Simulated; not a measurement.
# Na4Be3Sb: a trial structure relaxed, part 2 of 4

Where does this trial cell of Na4Be3Sb go when cell and atoms are let free?

DFT PBE, scalar-relativistic, plane waves, PAW. The steps go on from the part before.

## 3. A loose first relaxation

The input, input.yaml:

```yaml
crystal:
  lattice:
    - [4.07293241, 0.0, 0.0]
    - [0.0, 4.07293241, 0.0]
    - [0.0, 0.0, 8.07895578]
  atoms:
    - { symbol: Na, position: [0.0, 0.5, 0.17213669] }
    - { symbol: Na, position: [0.0, 0.5, 0.82786331] }
    - { symbol: Na, position: [0.5, 0.0, 0.17213669] }
    - { symbol: Na, position: [0.5, 0.0, 0.82786331] }
    - { symbol: Be, position: [0.5, 0.5, 0.33867344] }
    - { symbol: Be, position: [0.5, 0.5, 0.66132656] }
    - { symbol: Be, position: [0.0, 0.0, 0.0] }
    - { symbol: Sb, position: [0.0, 0.0, 0.5] }
basis:
  ecutwfc: 420
kpoints:
  mp_grid: { grid: [4, 4, 2] }
hamiltonian:
  xc: pbe
scf:
  occupations: { method: gaussian, width: 0.1 }
  lower_state_search: "off"
output:
  forces: true
  stress: true
  eigenvalues: true
relax:
  adjacent_minimum: "off"
  f_tol: 0.04
  max_steps: 70
  cell: { stress_tol: 0.4 }
```

Command:

```bash
dft run input.yaml --threads 1 --pin off --max-ram 2048MiB --backend cpu --events-out ev --progress --plain --runs-dir out
```

Standard output:

```text
Warning: RAYON_NUM_THREADS=1 ignored (pool sized by the plan → 1); use --threads N
Engine: dft, x86_64-unknown-linux-gnu
Pseudopotentials: kind: paw
Pseudopotential: Na, paw, valence charge 9, recommended cutoff 420 eV (normal), Na.paw
Pseudopotential: Be, paw, valence charge 2, recommended cutoff 420 eV (normal), Be.paw
Pseudopotential: Sb, paw, valence charge 15, recommended cutoff 420 eV (normal), Sb.paw
Functional definition: PBE
  parameter kappa = 0.804
  parameter beta = 0.06672455060314922
  exchange = pbe_x(kappa = kappa, mu = beta*pi^2/3)
  correlation = pbe_c(beta = beta)
Crystal: 8 atoms, lattice volume = 134.020 Å³
Basis set: ecut = 420 eV, 2619 PW (Γ), exchange–correlation on 60×60×120 points (8 copies of the dense FFT grid, shifted against one another)
Bands: 37, of which v1, the nominal top of the filled ones, is band 29 counted from 1 (28 counted from 0)
Symmetry: 16 space group operations
Space group: P4/mmm (ITA 123), of the structure as read, at distance tolerance 5.1e-5 Å
k-points: 12 of 32
Non-local potential: Na, projectors of the file, l = 0: 3, l = 1: 2, l = 2: 1
Non-local potential: Be, projectors of the file, l = 0: 2, l = 1: 2, l = 2: 1
Non-local potential: Sb, projectors of the file, l = 0: 2, l = 1: 2, l = 2: 2, l = 3: 2
PAW form: soft (Blöchl's): semilocal exchange-correlation on the pseudo side does not see the compensation charge
PAW one-centre angular grid: Na, 110 points (default); XC on 64 Gauss nodes
PAW one-centre angular grid: Be, 110 points (default); XC on 64 Gauss nodes
PAW one-centre angular grid: Sb, 590 points (default); XC on 64 Gauss nodes
Initial density: superposition of atomic densities (neutral atoms: chi_scale 0, normalization atom), corrected by the library's trained network
Initial wavefunctions: pseudopotential atomic-orbital guess
Functional: x = pbe(κ = 0.804, μ = 0.2195149727645171), c = pbe(β = 0.06672455060314922)
SCF iter   1: F=—  HF=-12699.074987 eV  |F-HF|=—  |Δ(HF+E_count)|=         —  Δρ=2.60e-3  dr2=2.13e-2  ethr=1.77e-3  ⟨swp⟩=10.8  Hψ=2182  notcnv=0
preconditioner: auto → Resta (q_TF=auto, 2.366 Å⁻¹)  ε∞=5.6  [insulator: Δε(μ)=0.255 eV  Ē_g=5.817 eV  σ=0.100 eV  W_gap=0.92  n_scr=38 (ndim 8)  ℏωp=12.4 eV  f_vac=0.000  D(μ)=0.82/eV (n_scr^D=2)  ε∞_Penn≈5.6]
SCF iter   2: F=—  HF=-12699.068193 eV  |F-HF|=—  |Δ(HF+E_count)|=   6.79e-3  Δρ=1.60e-3  dr2=7.24e-3  ethr=3.74e-5  ⟨swp⟩=1.4  Hψ=545  notcnv=0
SCF iter   3: F=—  HF=-12699.066777 eV  |F-HF|=—  |Δ(HF+E_count)|=   1.42e-3  Δρ=7.21e-4  dr2=6.13e-4  ethr=1.27e-5  ⟨swp⟩=2.4  Hψ=688  notcnv=0
SCF iter   4: F=—  HF=-12699.066512 eV  |F-HF|=—  |Δ(HF+E_count)|=   2.66e-4  Δρ=2.39e-4  dr2=8.94e-5  ethr=1.07e-6  ⟨swp⟩=2.4  Hψ=756  notcnv=0
SCF iter   5: F=—  HF=-12699.066280 eV  |F-HF|=—  |Δ(HF+E_count)|=   2.31e-4  Δρ=8.81e-5  dr2=1.17e-5  ethr=1.57e-7  ⟨swp⟩=2.0  Hψ=756  notcnv=0
SCF iter   6: F=—  HF=-12699.066275 eV  |F-HF|=—  |Δ(HF+E_count)|=   4.98e-6  Δρ=1.60e-5  dr2=7.17e-7  ethr=2.06e-8  ⟨swp⟩=2.0  Hψ=707  notcnv=0
SCF iter   7: F=-12699.066275 eV  HF=-12699.066275 eV  |F-HF|=1.07e-8  |Δ(HF+E_count)|=   6.63e-8  Δρ=4.90e-6  dr2=4.91e-8  ethr=1.75e-10  ⟨swp⟩=8.0  Hψ=1737  notcnv=0
SCF 1 converged in 7 iterations: F = -12699.066275 eV  dr2 = 4.91e-8
relax step   1: F+E_penalty+E_count = -12699.06627507 eV  Δ(F+E_penalty+E_count) = +0.000e0 eV  max|allowed force component| = 3.200e0 eV/Å  Δτ_max = 0.0000 Å  P = +14.947 GPa  Ω = 134.020 Å³  (7 SCF iters, dr2 threshold 1.00e-7 eV, accepted)
Crystal: 8 atoms, lattice volume = 144.529 Å³
Basis set: ecut = 420 eV, 2783 PW (Γ), exchange–correlation on 60×60×120 points (8 copies of the dense FFT grid, shifted against one another)
Initial density: handed on by an earlier stage of this run
Initial wavefunctions: those handed on with the density
SCF iter   1: F=—  HF=-12701.138478 eV  |F-HF|=—  |Δ(HF+E_count)|=         —  Δρ=1.44e-2  dr2=2.80e0  ethr=3.10e-3  ⟨swp⟩=7.2  Hψ=1723  notcnv=0
preconditioner: auto → Kerker (q_TF=auto, 2.336 Å⁻¹)  [metal: Δε(μ)=0.046 eV  Ē_g=5.840 eV  σ=0.100 eV  W_gap=0.25  n_scr=38 (ndim 8)  ℏωp=12.0 eV  f_vac=0.000  D(μ)=4.97/eV (n_scr^D=38)]
SCF iter   2: F=—  HF=-12700.938294 eV  |F-HF|=—  |Δ(HF+E_count)|=   2.00e-1  Δρ=5.04e-3  dr2=2.82e-1  ethr=3.10e-3  ⟨swp⟩=1.0  Hψ=540  notcnv=0
SCF iter   3: F=—  HF=-12700.911198 eV  |F-HF|=—  |Δ(HF+E_count)|=   2.71e-2  Δρ=1.84e-3  dr2=2.51e-2  ethr=4.95e-4  ⟨swp⟩=1.2  Hψ=421  notcnv=0  defer=16
SCF iter   4: F=—  HF=-12700.906565 eV  |F-HF|=—  |Δ(HF+E_count)|=   4.63e-3  Δρ=5.60e-4  dr2=2.28e-3  ethr=4.41e-5  ⟨swp⟩=2.0  Hψ=455  notcnv=0  defer=16
SCF iter   5: F=—  HF=-12700.906186 eV  |F-HF|=—  |Δ(HF+E_count)|=   3.78e-4  Δρ=2.61e-4  dr2=3.04e-4  ethr=3.99e-6  ⟨swp⟩=2.1  Hψ=504  notcnv=0  defer=17
SCF iter   6: F=—  HF=-12700.905917 eV  |F-HF|=—  |Δ(HF+E_count)|=   2.70e-4  Δρ=8.23e-5  dr2=3.40e-5  ethr=5.34e-7  ⟨swp⟩=2.0  Hψ=528  notcnv=0  defer=24
SCF iter   7: F=—  HF=-12700.905911 eV  |F-HF|=—  |Δ(HF+E_count)|=   5.71e-6  Δρ=3.17e-5  dr2=4.96e-6  ethr=5.96e-8  ⟨swp⟩=2.9  Hψ=787  notcnv=0  defer=24
SCF iter   8: F=-12700.905910 eV  HF=-12700.905911 eV  |F-HF|=3.10e-7  |Δ(HF+E_count)|=   2.66e-7  Δρ=1.11e-5  dr2=4.78e-7  ethr=1.40e-9  ⟨swp⟩=9.2  Hψ=1774  notcnv=0
SCF 2 converged in 8 iterations: F = -12700.905910 eV  dr2 = 4.78e-7
relax step   2: F+E_penalty+E_count = -12700.90591021 eV  Δ(F+E_penalty+E_count) = -1.840e0 eV  max|allowed force component| = 1.806e0 eV/Å  Δτ_max = 0.1949 Å  P = +8.944 GPa  Ω = 144.529 Å³  energy of the carried Pulay correction = -1.199e-3 eV  (8 SCF iters, dr2 threshold 8.00e-7 eV, accepted)
Crystal: 8 atoms, lattice volume = 157.501 Å³
Basis set: ecut = 420 eV, 3045 PW (Γ), exchange–correlation on 60×60×120 points (8 copies of the dense FFT grid, shifted against one another)
SCF iter   1: F=—  HF=-12702.672401 eV  |F-HF|=—  |Δ(HF+E_count)|=         —  Δρ=2.31e-2  dr2=8.56e0  ethr=3.10e-3  ⟨swp⟩=7.8  Hψ=1791  notcnv=0
preconditioner: auto → Kerker (q_TF=auto, 2.303 Å⁻¹)  [metal: Δε(μ)=0.046 eV  Ē_g=5.831 eV  σ=0.100 eV  W_gap=0.25  n_scr=38 (ndim 8)  ℏωp=11.5 eV  f_vac=0.000  D(μ)=3.40/eV (n_scr^D=16)]
SCF iter   2: F=—  HF=-12702.049452 eV  |F-HF|=—  |Δ(HF+E_count)|=   6.23e-1  Δρ=8.96e-3  dr2=1.35e0  ethr=3.10e-3  ⟨swp⟩=1.8  Hψ=577  notcnv=0  defer=20
preconditioner: auto → Resta (q_TF=auto, 2.303 Å⁻¹)  ε∞=5.0  [insulator: Δε(μ)=0.115 eV  Ē_g=5.727 eV  σ=0.100 eV  W_gap=0.54  n_scr=38 (ndim 8)  ℏωp=11.5 eV  f_vac=0.000  D(μ)=4.33/eV (n_scr^D=38)  ε∞_Penn≈5.0]
SCF iter   3: F=—  HF=-12701.935218 eV  |F-HF|=—  |Δ(HF+E_count)|=   1.14e-1  Δρ=2.61e-3  dr2=1.92e-2  ethr=2.37e-3  ⟨swp⟩=1.9  Hψ=455  notcnv=0  defer=33
SCF iter   4: F=—  HF=-12701.930947 eV  |F-HF|=—  |Δ(HF+E_count)|=   4.27e-3  Δρ=7.06e-4  dr2=1.49e-3  ethr=3.37e-5  ⟨swp⟩=2.2  Hψ=602  notcnv=0  defer=27
SCF iter   5: F=—  HF=-12701.930726 eV  |F-HF|=—  |Δ(HF+E_count)|=   2.20e-4  Δρ=2.21e-4  dr2=1.64e-4  ethr=2.62e-6  ⟨swp⟩=2.1  Hψ=515  notcnv=0  defer=27
SCF iter   6: F=—  HF=-12701.930557 eV  |F-HF|=—  |Δ(HF+E_count)|=   1.69e-4  Δρ=1.16e-4  dr2=3.63e-5  ethr=2.88e-7  ⟨swp⟩=2.7  Hψ=749  notcnv=0  defer=27
SCF iter   7: F=-12701.930553 eV  HF=-12701.930553 eV  |F-HF|=1.78e-7  |Δ(HF+E_count)|=   4.33e-6  Δρ=1.92e-5  dr2=7.66e-7  ethr=1.40e-9  ⟨swp⟩=10.0  Hψ=2215  notcnv=0
SCF 3 converged in 7 iterations: F = -12701.930553 eV  dr2 = 7.66e-7
relax step   3: F+E_penalty+E_count = -12701.93055317 eV  Δ(F+E_penalty+E_count) = -1.025e0 eV  max|allowed force component| = 3.385e-1 eV/Å  Δτ_max = 0.1982 Å  P = +5.101 GPa  Ω = 157.501 Å³  energy of the carried Pulay correction = -2.559e-3 eV  (7 SCF iters, dr2 threshold 8.00e-7 eV, accepted)
[... from here on, the SCF cycles and remarks between the steps are left out ...]
relax step   4: F+E_penalty+E_count = -12702.30756211 eV  Δ(F+E_penalty+E_count) = -3.770e-1 eV  max|allowed force component| = 2.758e-1 eV/Å  Δτ_max = 0.0319 Å  P = +1.693 GPa  Ω = 171.978 Å³  energy of the carried Pulay correction = -3.943e-3 eV  (9 SCF iters, dr2 threshold 8.00e-7 eV, accepted)
relax step   5: F+E_penalty+E_count = -12702.44384351 eV  Δ(F+E_penalty+E_count) = -1.363e-1 eV  max|allowed force component| = 3.122e-1 eV/Å  Δτ_max = 0.0938 Å  P = +0.103 GPa  Ω = 181.862 Å³  energy of the carried Pulay correction = -4.817e-3 eV  (9 SCF iters, dr2 threshold 8.00e-7 eV, accepted)
relax step   6: F+E_penalty+E_count = -12702.45574713 eV  Δ(F+E_penalty+E_count) = -1.190e-2 eV  max|allowed force component| = 4.154e-2 eV/Å  Δτ_max = 0.0175 Å  P = -0.149 GPa  Ω = 182.398 Å³  energy of the carried Pulay correction = -4.862e-3 eV  (6 SCF iters, dr2 threshold 8.00e-7 eV, accepted)
relax step   7: F+E_penalty+E_count = -12702.46311582 eV  Δ(F+E_penalty+E_count) = -7.369e-3 eV  max|allowed force component| = 5.761e-2 eV/Å  Δτ_max = 0.0065 Å  P = -0.229 GPa  Ω = 181.804 Å³  energy of the carried Pulay correction = -4.812e-3 eV  (7 SCF iters, dr2 threshold 1.08e-7 eV, accepted)
relax step   8: F+E_penalty+E_count = -12702.47173995 eV  Δ(F+E_penalty+E_count) = -8.624e-3 eV  max|allowed force component| = 7.224e-2 eV/Å  Δτ_max = 0.0037 Å  P = -0.268 GPa  Ω = 180.804 Å³  energy of the carried Pulay correction = -4.726e-3 eV  (6 SCF iters, dr2 threshold 4.91e-7 eV, accepted)
relax step   9: F+E_penalty+E_count = -12702.47107846 eV  Δ(F+E_penalty+E_count) = +6.615e-4 eV  max|allowed force component| = 3.552e-1 eV/Å  Δτ_max = 0.0281 Å  P = +0.174 GPa  Ω = 171.751 Å³  energy of the carried Pulay correction = -3.923e-3 eV  (8 SCF iters, dr2 threshold 5.35e-7 eV, rejected (line search))
relax step  10: F+E_penalty+E_count = -12702.49086840 eV  Δ(F+E_penalty+E_count) = -1.913e-2 eV  max|allowed force component| = 3.092e-2 eV/Å  Δτ_max = 0.0239 Å  P = -0.038 GPa  Ω = 176.529 Å³  energy of the carried Pulay correction = -4.352e-3 eV  (8 SCF iters, accepted)
relax step  11: F+E_penalty+E_count = -12702.57599013 eV  Δ(F+E_penalty+E_count) = -8.512e-2 eV  max|allowed force component| = 2.728e-2 eV/Å  Δτ_max = 0.0000 Å  P = +0.718 GPa  Ω = 176.529 Å³  stress off target by 1.93e0 GPa  SCF on the basis re-selected at this cell (its energy is not comparable with the rows above)  (7 SCF iters)
relax step  12: F+E_penalty+E_count = -12702.61427594 eV  Δ(F+E_penalty+E_count) = -3.829e-2 eV  max|allowed force component| = 1.141e-2 eV/Å  Δτ_max = 0.0152 Å  P = +0.456 GPa  Ω = 177.726 Å³  energy of the carried Pulay correction = -8.178e-5 eV  (7 SCF iters, dr2 threshold 8.00e-7 eV, accepted)
relax step  13: F+E_penalty+E_count = -12702.65633213 eV  Δ(F+E_penalty+E_count) = -4.206e-2 eV  max|allowed force component| = 2.099e-2 eV/Å  Δτ_max = 0.0263 Å  P = +0.226 GPa  Ω = 178.703 Å³  energy of the carried Pulay correction = -1.464e-4 eV  (7 SCF iters, dr2 threshold 8.00e-7 eV, accepted)
relax step  14: F+E_penalty+E_count = -12702.67716046 eV  Δ(F+E_penalty+E_count) = -2.083e-2 eV  max|allowed force component| = 9.711e-2 eV/Å  Δτ_max = 0.0371 Å  P = +0.311 GPa  Ω = 177.713 Å³  energy of the carried Pulay correction = -4.515e-5 eV  (7 SCF iters, dr2 threshold 8.00e-7 eV, accepted)
relax step  15: F+E_penalty+E_count = -12702.67985978 eV  Δ(F+E_penalty+E_count) = -2.699e-3 eV  max|allowed force component| = 1.425e-2 eV/Å  Δτ_max = 0.0115 Å  P = -0.057 GPa  Ω = 180.107 Å³  energy of the carried Pulay correction = -2.487e-4 eV  (6 SCF iters, dr2 threshold 5.89e-7 eV, accepted)
iter 1 solved again at ethr=1.48e-6 eV; its pass at ethr=3.10e-3 eV (dr2=8.43e-4 eV) is discarded
SCF iter   1: F=—  HF=-12702.678884 eV  |F-HF|=—  |Δ(HF+E_count)|=         —  Δρ=3.24e-4  dr2=5.40e-6  ethr=1.48e-6  ⟨swp⟩=2.6  Hψ=3031  notcnv=0
preconditioner: auto → Resta (q_TF=auto, 2.252 Å⁻¹)  ε∞=4.8  [insulator: Δε(μ)=0.121 eV  Ē_g=5.517 eV  σ=0.100 eV  W_gap=0.56  n_scr=38 (ndim 8)  ℏωp=10.7 eV  f_vac=0.000  D(μ)=4.64/eV (n_scr^D=26)  ε∞_Penn≈4.8]
SCF iter   2: F=—  HF=-12702.680593 eV  |F-HF|=—  |Δ(HF+E_count)|=   1.71e-3  Δρ=1.63e-4  dr2=1.26e-6  ethr=9.47e-9  ⟨swp⟩=2.4  Hψ=776  notcnv=0
SCF iter   3: F=—  HF=-12702.681143 eV  |F-HF|=—  |Δ(HF+E_count)|=   5.50e-4  Δρ=1.76e-5  dr2=1.02e-7  ethr=2.21e-9  ⟨swp⟩=2.0  Hψ=792  notcnv=0
SCF iter   4: F=—  HF=-12702.681149 eV  |F-HF|=—  |Δ(HF+E_count)|=   5.96e-6  Δρ=3.80e-6  dr2=2.28e-7  ethr=1.79e-10  ⟨swp⟩=2.0  Hψ=621  notcnv=0
SCF iter   5: F=—  HF=-12702.681149 eV  |F-HF|=—  |Δ(HF+E_count)|=   6.47e-9  Δρ=1.30e-6  dr2=1.02e-8  ethr=1.79e-10  ⟨swp⟩=1.5  Hψ=451  notcnv=0
SCF iter   6: F=-12702.681149 eV  HF=-12702.681149 eV  |F-HF|=2.36e-10  |Δ(HF+E_count)|=   6.89e-9  Δρ=3.26e-7  dr2=3.43e-10  ethr=8.98e-12  ⟨swp⟩=4.8  Hψ=1324  notcnv=0
SCF 16 converged in 6 iterations: F = -12702.681149 eV  dr2 = 3.43e-10
relax step  16: F+E_penalty+E_count = -12702.68114941 eV  Δ(F+E_penalty+E_count) = -1.290e-3 eV  max|allowed force component| = 1.337e-2 eV/Å  Δτ_max = 0.0000 Å  P = -0.041 GPa  Ω = 180.107 Å³  stress off target by 5.85e-2 GPa  SCF on the basis re-selected at this cell (its energy is not comparable with the rows above)  (6 SCF iters)
basis re-selected at this cell: Δ(F+E_penalty+E_count) = -1.290e-3 eV, ΔP = +0.016 GPa vs the last step (what re-selecting the basis moved, of the pressure what is left beyond the Pulay correction that the steps carried, after the strain that the cell walked since its last selection, with what the two solves' SCF thresholds leave and, on support functions, any second-order correction that the steps lacked; it is no measure of the basis error at this ecutwfc). This SCF's stress stands 5.85e-2 GPa from its target on what of the cell is left free (relax.cell.stress_tol is 4.00e-1 GPa) and its largest allowed force component is 1.34e-2 eV/Å (relax.f_tol is 4.00e-2 eV/Å): within both
SCF converged after 6 iterations
Free energy (F): -12702.681149 eV
Harris-Foulkes:  -12702.681149 eV  (|F-HF|=2.36e-10)
Internal energy: -12702.657966 eV  (E = F + TS)
E sigma→0 (E₀):  -12702.669558 eV
Entropy (-TS):   -0.023183 eV (-2.898 meV/atom)
Fermi energy:    4.018516 eV
--- Per-component energies (eV) ---
  E_band       = -1106.474986
  E_kinetic    = 734.219486
  E_local      = -7674.291352  (includes V_loc(G=0)·N_el)
  E_nonlocal   = 839.960980
  E_hartree    = 2999.451029
  E_xc         = -344.816927
  E_vxc        = -347.532257  (∫ρ·V_xc dr)
  E_paw        = -5806.479817  (= ΣΔE_a)
  E_vpaw       = -657.733771  (= ΣTr[D̂ρ^β])
  E_aug_tail   = -0.000101  (compensation charges beyond the density's cutoff)
  E_ewald      = -3450.701264
  E_smearing   = -0.023183  (= −TS)
  E_closure    = 0.000000  (closes the sum)
  Σ components = -12702.681149   (vs F -12702.681149, Δ=0.00e0)
--- Forces (eV/Å), atoms counted from 1 ---
  atom   1  Na    -0.00000000     0.00000000     0.00875725
  atom   2  Na    -0.00000000     0.00000000    -0.00875725
  atom   3  Na     0.00000000     0.00000000     0.00875725
  atom   4  Na     0.00000000     0.00000000    -0.00875725
  atom   5  Be     0.00000000     0.00000000    -0.01336848
  atom   6  Be     0.00000000     0.00000000     0.01336848
  atom   7  Be    -0.00000000     0.00000000     0.00000000
  atom   8  Sb    -0.00000000    -0.00000000     0.00000000
  max |Σ_I F_I| component: 1.73e-18 eV/Å
--- Stress (GPa, compression-positive) ---
       -0.058531       0.000000       0.000000
        0.000000      -0.058531       0.000000
        0.000000       0.000000      -0.004791
  P = ⅓ Tr σ = -0.0406 GPa (-0.406 kbar)
--- Band table (eV; the first three rows and the last of 12) ---
  k-point 0: bands = ["-48.3961", "-48.3960", "-48.3618", "-48.3618", "-24.7415", "-24.7276", "-24.7004", "-24.7004", "-24.6912", "-20.4164", "-20.4164", "-20.4162", "-20.4162", "-20.2960", "-20.2939", "-20.2432", "-20.2422", "-20.2389", "-20.2389", "-20.2388", "-20.2388", "-5.7015", "-0.2070", "-0.1492", "2.4620", "3.0762", "3.0797", "3.0797", "3.3084", "5.8875", "6.7036", "6.7036", "7.7367", "7.7367", "8.0669", "8.2289", "8.7783"]
  k-point 1: bands = ["-48.3961", "-48.3960", "-48.3618", "-48.3618", "-24.7415", "-24.7276", "-24.7004", "-24.7004", "-24.6912", "-20.4164", "-20.4164", "-20.4162", "-20.4162", "-20.2959", "-20.2940", "-20.2432", "-20.2422", "-20.2389", "-20.2389", "-20.2388", "-20.2388", "-5.7011", "-0.5888", "0.6624", "1.4993", "2.8516", "3.0800", "3.0800", "4.6659", "5.4298", "6.6676", "6.6676", "7.6269", "7.8461", "7.8461", "8.2370", "9.0411"]
  k-point 2: bands = ["-48.3910", "-48.3909", "-48.3667", "-48.3667", "-24.7387", "-24.7288", "-24.7014", "-24.7003", "-24.6901", "-20.3955", "-20.3953", "-20.3910", "-20.3908", "-20.2878", "-20.2859", "-20.2689", "-20.2688", "-20.2643", "-20.2642", "-20.2505", "-20.2493", "-5.3307", "0.0398", "0.3468", "0.3698", "3.3231", "3.4728", "3.6337", "4.2215", "4.5991", "4.9655", "6.9658", "7.4811", "7.8675", "7.9264", "8.0901", "8.4709"]
  k-point 11: bands = ["-48.3786", "-48.3786", "-48.3786", "-48.3786", "-24.7323", "-24.7301", "-24.7022", "-24.7022", "-24.6869", "-20.4613", "-20.4610", "-20.4371", "-20.4369", "-20.2678", "-20.2678", "-20.2664", "-20.2664", "-20.2332", "-20.2332", "-20.2092", "-20.2091", "-4.0100", "0.5027", "0.5027", "0.8092", "2.2545", "3.2696", "3.3467", "3.9904", "3.9904", "4.5076", "4.5514", "5.3462", "5.3462", "6.5490", "7.5994", "7.5994"]
--- Relaxed structure (14 steps of the walk, 13 accepted, 2 SCFs on fresh bases) ---
  F+E_penalty+E_count = -12702.68114941 eV   max|allowed force component| = 1.337e-2 eV/Å   (the final SCF, on the basis selected at the relaxed cell)
  cell:  # Å, volume = 180.1073 Å³
    - [4.096027735186793, 1.2262559565091656e-33, 0.0]
    - [1.6861019402001025e-33, 4.096027735186793, 0.0]
    - [0.0, 0.0, 10.73508355701602]
  atoms:
    - { symbol: Na, position: [1.6469290434300953e-33, 0.5, 0.20827731127241864] }
    - { symbol: Na, position: [1.6720613161430626e-33, 0.5, 0.7917226887275816] }
    - { symbol: Na, position: [0.5, -5.489412334342079e-34, 0.20827731127241864] }
    - { symbol: Na, position: [0.5, 2.2980134264569554e-34, 0.7917226887275816] }
    - { symbol: Be, position: [0.5, 0.5, 0.4055502535216847] }
    - { symbol: Be, position: [0.5, 0.5, 0.5944497464783154] }
    - { symbol: Be, position: [-2.5848281292053423e-34, -1.3276372709406735e-34, 8.588849961383536e-19] }
    - { symbol: Sb, position: [1.2794752588945495e-34, -1.3666863809322277e-34, 0.5] }
```

Wall time 48 s (1 thread of AMD EPYC 7B13 (Zen 3), shared host); peak memory 0.49 GiB.

Step by step:

| step | energy from step 1 (eV/cell) | largest force component (eV/Å) | pressure (GPa) | volume (Å³) |
| --- | --- | --- | --- | --- |
| 1 | 0.0000 | 3.1996 | 14.95 | 134.02 |
| 2 | -1.8396 | 1.8064 | 8.94 | 144.53 |
| 3 | -2.8643 | 0.3385 | 5.10 | 157.50 |
| 4 | -3.2413 | 0.2758 | 1.69 | 171.98 |
| 5 | -3.3776 | 0.3122 | 0.10 | 181.86 |
| 6 | -3.3895 | 0.0415 | -0.15 | 182.40 |
| 7 | -3.3968 | 0.0576 | -0.23 | 181.80 |
| 8 | -3.4055 | 0.0722 | -0.27 | 180.80 |
| 9 | -3.4048 | 0.3552 | 0.17 | 171.75 |
| 10 | -3.4246 | 0.0309 | -0.04 | 176.53 |
| 11 | -3.5097 | 0.0273 | 0.72 | 176.53 |
| 12 | -3.5480 | 0.0114 | 0.46 | 177.73 |
| 13 | -3.5901 | 0.0210 | 0.23 | 178.70 |
| 14 | -3.6109 | 0.0971 | 0.31 | 177.71 |
| 15 | -3.6136 | 0.0143 | -0.06 | 180.11 |
| 16 | -3.6149 | 0.0134 | -0.04 | 180.11 |

Step 1 is the start. Steps 11, 16 each repeat the geometry before them on a plane-wave basis chosen anew, so the energy can jump there without any move. Step 9 was tried and not accepted.

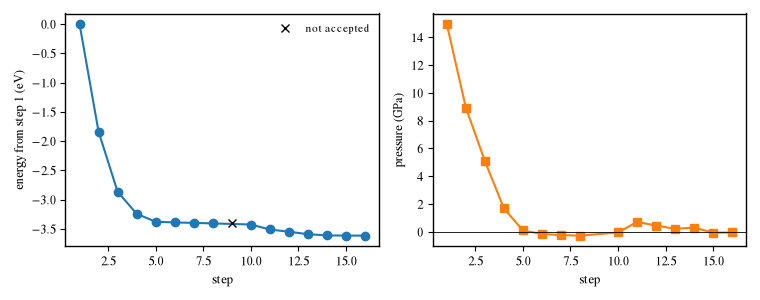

Energy and pressure along the relaxation.

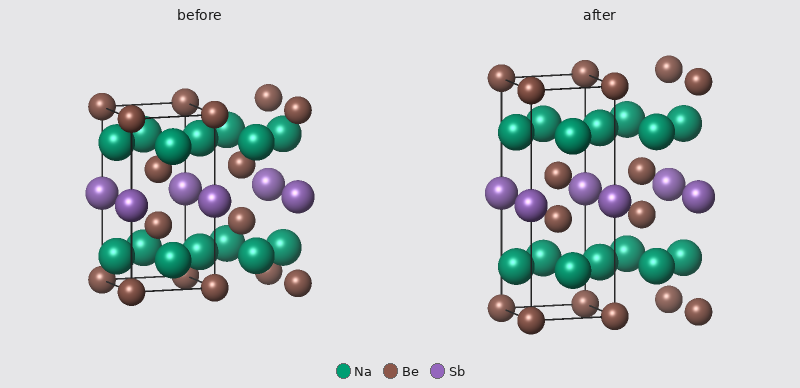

Before and after, at one scale.

|  | before | after | change |
| --- | --- | --- | --- |
| a (Å) | 4.073 | 4.096 | +0.6 % |
| b (Å) | 4.073 | 4.096 | +0.6 % |
| c (Å) | 8.079 | 10.735 | +32.9 % |
| volume (Å³/atom) | 16.75 | 22.51 | +34.4 % |
| shortest distance (Å) | 2.441 | 2.028 | -16.9 % |
| space group (0.01 Å) | P4/mmm | P4/mmm | same |

The run keeps the 16 symmetry operations of the start, so it could not have lowered the symmetry.

[end of part 2 of 4]
